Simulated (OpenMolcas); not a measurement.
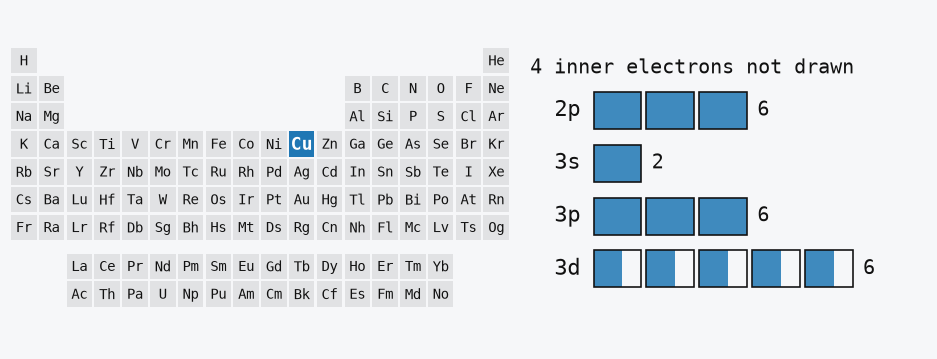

**Figure 1.** Left, the place of copper in the periodic table; right, the outer shells of the leading configuration of the lowest level: a box for each of the 2l + 1 orbitals, shaded by the share of the shell that is filled, with the electron count at the right.

**Run report: Cu⁵⁺, multiconfigurational calculation**

Cu⁵⁺. Computed at this level: state-averaged SS-CASPT2, IPEA shift 0, active space 6 electrons in the shell 3d, basis ANO-R3, X2C scalar Hamiltonian, spin-orbit coupling by RASSI with atomic mean-field integrals (OpenMolcas).

### The input
```
&GATEWAY
Coord
1

Cu 0.0 0.0 0.0
Basis=ANO-R3
Group=XYZ
NoMove
AngMom=0.0 0.0 0.0
AMFI
&SEWARD
&RASSCF
FileOrb=start.orb
Symmetry=1
Spin=5
nActEl=6 0 0
Inactive=3 6
Ras2=5 0
CIRoot=5 5 1
SDav=5
CIMx=300
Iter=120 100
PrWF=0.3
OrbListing=Nothing
MaxOrb=0
Atom
>>> COPY $Project.JobIph JOB001
&RASSCF
FileOrb=start.orb
Symmetry=1
Spin=3
nActEl=6 0 0
Inactive=3 6
Ras2=5 0
CIRoot=45 45 1
SDav=45
CIMx=300
Iter=120 100
PrWF=0.3
OrbListing=Nothing
MaxOrb=0
Atom
CIOnly
>>> COPY $Project.JobIph JOB002
&RASSCF
FileOrb=start.orb
Symmetry=1
Spin=1
nActEl=6 0 0
Inactive=3 6
Ras2=5 0
CIRoot=50 50 1
SDav=50
CIMx=300
Iter=120 100
PrWF=0.3
OrbListing=Nothing
MaxOrb=0
Atom
CIOnly
>>> COPY $Project.JobIph JOB003
&RASSI
NrOfJobIphs=3 5 30 13
1 2 3 4 5
1 2 3 4 5 6 7 8 9 10 11 12 13 14 15 16 17 18 19 20 21 22 23 24 25 26 27
28 29 30
1 2 3 4 5 6 7 8 9 10 11 12 13
IphNames
JOB001
JOB002
JOB003
EJob
SpinOrbit
DIPRint=1.0
SOCoupling=1000.0
Subsets=2
MEES
Property=10
'ANGMOM' 1 'ANGMOM' 2 'ANGMOM' 3 'MLTPL  1' 1 'MLTPL  1' 2 'MLTPL  1' 3
'AMFI' 1 'AMFI' 2 'AMFI' 3 'MLTPL  2' 6
SOProperty=3
'ANGMOM' 1 'ANGMOM' 2 'ANGMOM' 3
>>> COPY JOB001 $Project.JobIph
&CASPT2
Multistate=5 1 2 3 4 5
Frozen=3 6
IPEA=0.0
MaxIter=60
WThr=0.0 0.3 0.05
PrWF=0.5
NoMix
>>> COPY JOB002 $Project.JobIph
&CASPT2
Multistate=30 1 2 3 4 5 6 7 8 9 10 11 12 13 14 15 16 17 18 19 20 21 22
23 24 25 26 27 28 29 30
Frozen=3 6
IPEA=0.0
MaxIter=60
WThr=0.0 0.3 0.05
PrWF=0.5
NoMix
>>> COPY JOB003 $Project.JobIph
&CASPT2
Multistate=13 1 2 3 4 5 6 7 8 9 10 11 12 13
Frozen=3 6
IPEA=0.0
MaxIter=60
WThr=0.0 0.3 0.05
PrWF=0.5
NoMix
```

The file start.orb holds starting orbitals from an earlier step. A driver script formed the levels outside the program, from RASSI's spin-orbit matrix and the CASPT2 energies (for multi-state variants, the effective Hamiltonian), averaged over the components of each term or state. The log and the time are those of the CASPT2 step.

Launched with:
```bash
OMP_NUM_THREADS=1 MOLCAS_MEM=2252 MOLCAS_PROJECT=a pymolcas a.inp > a.log  # once for each step of the input, in one work folder
```

### Output (extracts)
```
--- CASPT2 ---
Orbital specifications:
      -----------------------

      Symmetry species                           1   2
                                                ag  au
      Frozen orbitals                            3   6
      Inactive orbitals                          0   0
      Active orbitals                            5   0
      Secondary orbitals                        42  41
      Deleted orbitals                           0   0
      Number of basis functions                 50  47
Type of calculation                        MS-CASPT2
      Fock operator                              state-specific
      IPEA shift                                 0.00
      Real shift                                 0.00
      Imaginary shift                            0.00
      The input orbitals will be transformed to quasi-canonical
Reference energy:       -1646.1542083444
      E2 (Non-variational):      -0.1353547920
      E2 (Variational):          -0.1353547912
      Total energy:           -1646.2895631356
      Residual norm:              0.0000001219
      Reference weight:           0.98960
      Contributions to the CASPT2 correlation energy
      Active & Virtual Only:         -0.1353547920
      One Inactive Excited:           0.0000000000
      Two Inactive Excited:           0.0000000000
Reference energy:       -1646.1542083444
      E2 (Non-variational):      -0.1353541209
      E2 (Variational):          -0.1353541201
      Total energy:           -1646.2895624645
      Residual norm:              0.0000001214
      Reference weight:           0.98960
      Contributions to the CASPT2 correlation energy
      Active & Virtual Only:         -0.1353541209
      One Inactive Excited:           0.0000000000
      Two Inactive Excited:           0.0000000000
::    CASPT2 Root  1     Total energy:  -1646.28956314
::    CASPT2 Root  2     Total energy:  -1646.28956246
::    CASPT2 Root  3     Total energy:  -1646.28956270
::    CASPT2 Root  4     Total energy:  -1646.28956322
::    CASPT2 Root  5     Total energy:  -1646.28956155
::    MS-CASPT2 Root  1     Total energy:  -1646.28956368
::    MS-CASPT2 Root  2     Total energy:  -1646.28956313
::    MS-CASPT2 Root  3     Total energy:  -1646.28956307
::    MS-CASPT2 Root  4     Total energy:  -1646.28956179
::    MS-CASPT2 Root  5     Total energy:  -1646.28956141
--- CASPT2 ---
Orbital specifications:
      -----------------------

      Symmetry species                           1   2
                                                ag  au
      Frozen orbitals                            3   6
      Inactive orbitals                          0   0
      Active orbitals                            5   0
      Secondary orbitals                        42  41
      Deleted orbitals                           0   0
      Number of basis functions                 50  47
Type of calculation                        MS-CASPT2
      Fock operator                              state-specific
      IPEA shift                                 0.00
      Real shift                                 0.00
      Imaginary shift                            0.00
      The input orbitals will be transformed to quasi-canonical
Reference energy:       -1646.0067749364
      E2 (Non-variational):      -0.1387190958
      E2 (Variational):          -0.1387190951
      Total energy:           -1646.1454940315
      Residual norm:              0.0000001059
      Reference weight:           0.98945
      Contributions to the CASPT2 correlation energy
      Active & Virtual Only:         -0.1387190958
      One Inactive Excited:           0.0000000000
      Two Inactive Excited:           0.0000000000
Reference energy:       -1646.0067749364
      E2 (Non-variational):      -0.1387948403
      E2 (Variational):          -0.1387948396
      Total energy:           -1646.1455697760
      Residual norm:              0.0000001061
      Reference weight:           0.98943
      Contributions to the CASPT2 correlation energy
      Active & Virtual Only:         -0.1387948403
      One Inactive Excited:           0.0000000000
      Two Inactive Excited:           0.0000000000
::    CASPT2 Root  1     Total energy:  -1646.14549403
::    CASPT2 Root  2     Total energy:  -1646.14556978
::    CASPT2 Root  3     Total energy:  -1646.14553052
::    CASPT2 Root  4     Total energy:  -1646.14554180
::    CASPT2 Root  5     Total energy:  -1646.14555888
::    CASPT2 Root  6     Total energy:  -1646.14551430
::    CASPT2 Root  7     Total energy:  -1646.14556527
::    CASPT2 Root  8     Total energy:  -1646.14554685
::    CASPT2 Root  9     Total energy:  -1646.14556406
::    CASPT2 Root 10     Total energy:  -1646.14552771
::    CASPT2 Root 11     Total energy:  -1646.14555897
::    CASPT2 Root 12     Total energy:  -1646.14020078
::    CASPT2 Root 13     Total energy:  -1646.14020078
::    CASPT2 Root 14     Total energy:  -1646.14020078
::    CASPT2 Root 15     Total energy:  -1646.13248961
::    CASPT2 Root 16     Total energy:  -1646.13253202
::    CASPT2 Root 17     Total energy:  -1646.13243507
::    CASPT2 Root 18     Total energy:  -1646.13251753
::    CASPT2 Root 19     Total energy:  -1646.13245660
::    CASPT2 Root 20     Total energy:  -1646.13244355
::    CASPT2 Root 21     Total energy:  -1646.13257066
::    CASPT2 Root 22     Total energy:  -1646.11391728
::    CASPT2 Root 23     Total energy:  -1646.11389737
::    CASPT2 Root 24     Total energy:  -1646.11380101
::    CASPT2 Root 25     Total energy:  -1646.11386656
::    CASPT2 Root 26     Total energy:  -1646.11384306
::    CASPT2 Root 27     Total energy:  -1646.11385635
::    CASPT2 Root 28     Total energy:  -1646.11385495
::    CASPT2 Root 29     Total energy:  -1646.11400735
::    CASPT2 Root 30     Total energy:  -1646.11388996
--- CASPT2 ---
Orbital specifications:
      -----------------------

      Symmetry species                           1   2
                                                ag  au
      Frozen orbitals                            3   6
      Inactive orbitals                          0   0
      Active orbitals                            5   0
      Secondary orbitals                        42  41
      Deleted orbitals                           0   0
      Number of basis functions                 50  47
Type of calculation                        MS-CASPT2
      Fock operator                              state-specific
      IPEA shift                                 0.00
      Real shift                                 0.00
      Imaginary shift                            0.00
      The input orbitals will be transformed to quasi-canonical
Reference energy:       -1645.9330582324
      E2 (Non-variational):      -0.1400720514
      E2 (Variational):          -0.1400720507
      Total energy:           -1646.0731302831
      Residual norm:              0.0000001103
      Reference weight:           0.98940
      Contributions to the CASPT2 correlation energy
      Active & Virtual Only:         -0.1400720514
      One Inactive Excited:           0.0000000000
      Two Inactive Excited:           0.0000000000
Reference energy:       -1645.9330582324
      E2 (Non-variational):      -0.1398723815
      E2 (Variational):          -0.1398723808
      Total energy:           -1646.0729306132
      Residual norm:              0.0000001108
      Reference weight:           0.98944
      Contributions to the CASPT2 correlation energy
      Active & Virtual Only:         -0.1398723815
      One Inactive Excited:           0.0000000000
      Two Inactive Excited:           0.0000000000
::    CASPT2 Root  1     Total energy:  -1646.07313028
::    CASPT2 Root  2     Total energy:  -1646.07293061
::    CASPT2 Root  3     Total energy:  -1646.07305668
::    CASPT2 Root  4     Total energy:  -1646.07296378
::    CASPT2 Root  5     Total energy:  -1646.07274082
::    CASPT2 Root  6     Total energy:  -1646.07309313
::    CASPT2 Root  7     Total energy:  -1646.07297236
::    CASPT2 Root  8     Total energy:  -1646.07323186
::    CASPT2 Root  9     Total energy:  -1646.07303820
::    CASPT2 Root 10     Total energy:  -1646.07268347
::    CASPT2 Root 11     Total energy:  -1646.07279608
::    CASPT2 Root 12     Total energy:  -1646.07292131
::    CASPT2 Root 13     Total energy:  -1646.07265639
::    MS-CASPT2 Root  1     Total energy:  -1646.07329283
::    MS-CASPT2 Root  2     Total energy:  -1646.07323314
::    MS-CASPT2 Root  3     Total energy:  -1646.07313996
::    MS-CASPT2 Root  4     Total energy:  -1646.07310950
::    MS-CASPT2 Root  5     Total energy:  -1646.07303258
::    MS-CASPT2 Root  6     Total energy:  -1646.07300821
::    MS-CASPT2 Root  7     Total energy:  -1646.07294911
::    MS-CASPT2 Root  8     Total energy:  -1646.07293940
::    MS-CASPT2 Root  9     Total energy:  -1646.07284254
::    MS-CASPT2 Root 10     Total energy:  -1646.07276716
::    MS-CASPT2 Root 11     Total energy:  -1646.07269717
::    MS-CASPT2 Root 12     Total energy:  -1646.07262014
::    MS-CASPT2 Root 13     Total energy:  -1646.07258324
```

### Spin-orbit levels, grouped by J and assigned

```csv
Configuration,Level,E (eV),LS purity (%),Landé g
3d⁶,⁵D₄,0,100,1.500
3d⁶,⁵D₃,0.1445,100,1.501
3d⁶,⁵D₂,0.2408,100,1.501
3d⁶,⁵D₁,0.3008,100,1.501
3d⁶,⁵D₀,0.3296,99,–
3d⁶,³H₆,3.988,99,1.166
3d⁶,³P₂,4.023,100,1.501
3d⁶,³H₅,4.049,96,1.040
3d⁶,³H₄,4.120,95,0.816
3d⁶,³F₄,4.353,91,1.227
3d⁶,³F₃,4.405,94,1.065
3d⁶,³P₁,4.430,100,1.501
3d⁶,³F₂,4.481,100,0.666
3d⁶,³P₀,4.635,99,–
3d⁶,³G₅,4.882,96,1.194
3d⁶,³G₄,5.023,90,1.058
3d⁶,³G₃,5.069,94,0.768
```

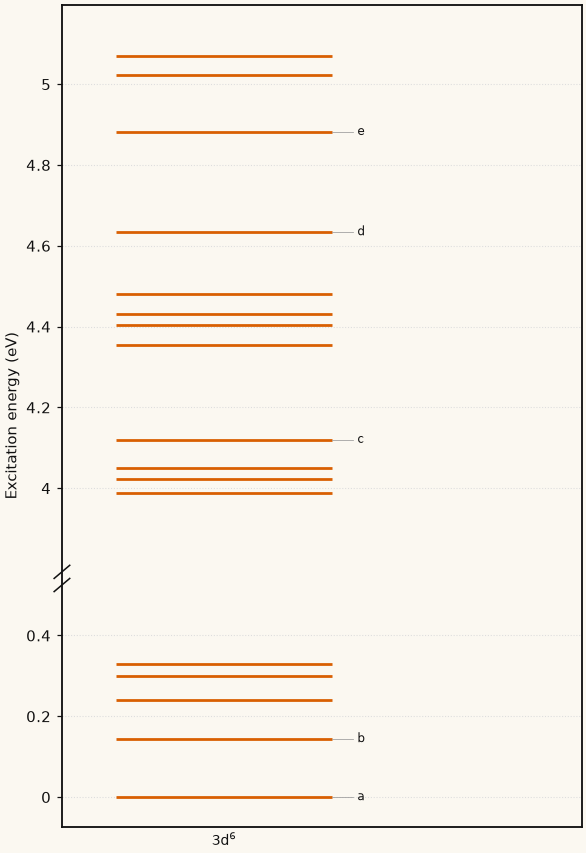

**Figure 2.** The lowest computed levels of Cu⁵⁺, 5 of them lettered. a: 3d⁶ ⁵D₄ at 0; b: 3d⁶ ⁵D₃ at 0.145 eV; c: 3d⁶ ³H₄ at 4.12 eV; d: 3d⁶ ³P₀ at 4.63 eV; e: 3d⁶ ³G₅ at 4.88 eV.

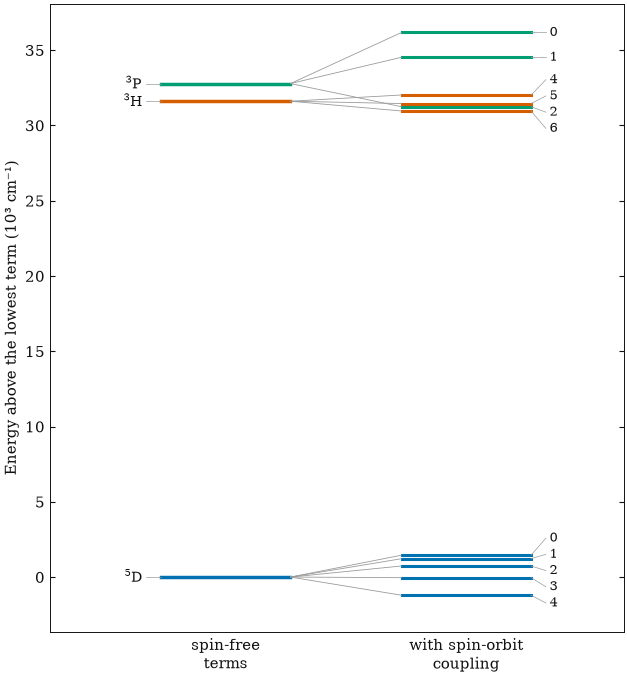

**Figure 3.** Terms of Cu VI (Cu⁵⁺) without and with spin-orbit coupling; numbers at the right are J. ⁵D (at 0) splits over 2,660 cm⁻¹ into J = 4, 3, 2, 1, 0 from the bottom up (inverted); ³H (at 31,600 cm⁻¹) splits over 1,060 cm⁻¹ into J = 6, 5, 4 from the bottom up (inverted); ³P (at 32,800 cm⁻¹) splits over 4,930 cm⁻¹ into J = 2, 1, 0 from the bottom up (inverted). The ground level lies 1,210 cm⁻¹ below the lowest term.

### Summary

- outcome: converged
- lowest level: 3d⁶ ⁵D₄
- first excited level: 3d⁶ ⁵D₃, 1,165 cm⁻¹ (measured: 1,196)
- energy of the lowest spin-free term: −1646.28956 hartree
- energy of the lowest spin-orbit level: −1646.29506 hartree
- CASPT2 correlation energy: −0.1354 hartree
- largest spread among components of a term: 126.3 cm⁻¹
- lowest reference weight: 0.989
- hardware: 1 thread of Intel Xeon @ 2.50GHz (Skylake/Cascade Lake), 144 GiB of memory available, shared host
- wall time: 17 s

### Remarks

The components of ¹I, which symmetry makes degenerate, are split by 126 cm⁻¹ in CASPT2. This is an artefact; the levels of such states rest on averages and are uncertain by about as much. The run is of multi-state type; this report uses its single-state energies. Caveats: only configurations of the active space are included; spin-free states above about 51,000 cm⁻¹ are left out of the spin-orbit step; levels of higher terms that fall inside the range are not drawn.
